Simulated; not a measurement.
# Structure of Sb₂O₅

Sb₂O₅ in the orthorhombic space group Cmcm, with a = 3.935 Å, b = 10.079 Å and c = 9.684 Å. This is the relaxed structure, by r²SCAN.

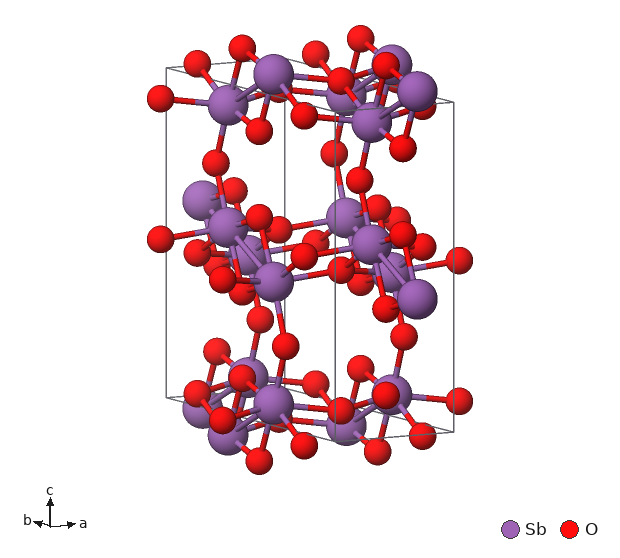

Thin lines mark the conventional cell. Atoms beyond the cell are drawn where they complete the neighbours of those inside.

Each Sb has six O and one Sb neighbours, six at 1.93–2.08 Å and one at 2.99 Å. The bonds link all atoms into one three-dimensional net.

With 4 formula units in a cell of 384.1 Å³ the density is 5.60 g/cm³. The structure is taken as given: this run doesn't tell whether it is the form that the compound takes at room conditions.

Cost of the run (cell relaxation, r2SCAN, Sb2O5, 14 atoms, k-mesh 7×7×3, cutoff 500 eV): 4 min of wall time on 1 thread of AMD EPYC 7R43 (Zen 3), shared host.
